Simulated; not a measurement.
# Counting the atoms in a cell of Cu₃SbS₄

Cu₃SbS₄ (space group I4̄2m, No. 121), with a = 5.284 Å and c = 10.528 Å. The picture shows the structure after relaxing cell and atoms with LDA.

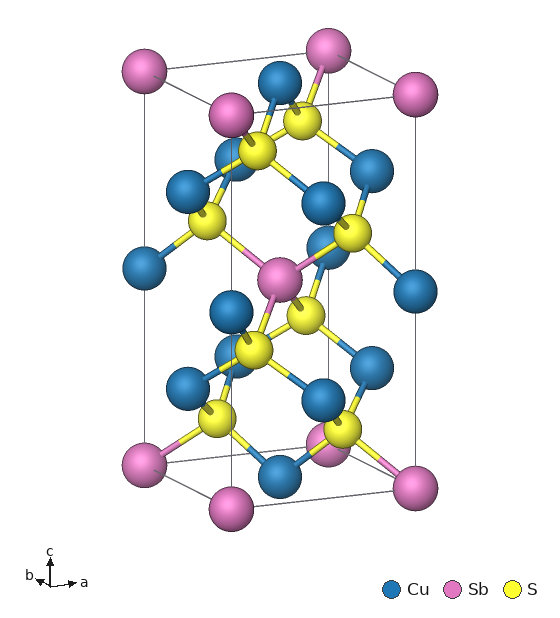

An atom on a face belongs half to this cell, one on an edge a quarter and one at a corner an eighth, since the neighbouring cells share it. That gives:

| element | place | drawn | share of each | atoms |
| --- | --- | --- | --- | --- |
| Cu | on an edge | 4 | 1/4 | 1 |
| Cu | on a face | 10 | 1/2 | 5 |
| Sb | at a corner | 8 | 1/8 | 1 |
| Sb | inside | 1 | 1 | 1 |
| S | inside | 8 | 1 | 8 |

So the cell holds 6 Cu, 2 Sb and 8 S, which is two formula units of Cu₃SbS₄.

Its volume is 293.94 Å³ and the atoms in it weigh 881.28 u, so the density is 881.28 × 1.6605 / 293.94 = 4.98 g/cm³.

Run time: 5.1 min on 1 thread of Arm Neoverse V2, shared host (cell relaxation, LDA, Cu3SbS4, 8 atoms, k-mesh 10×10×10, cutoff 420 eV).
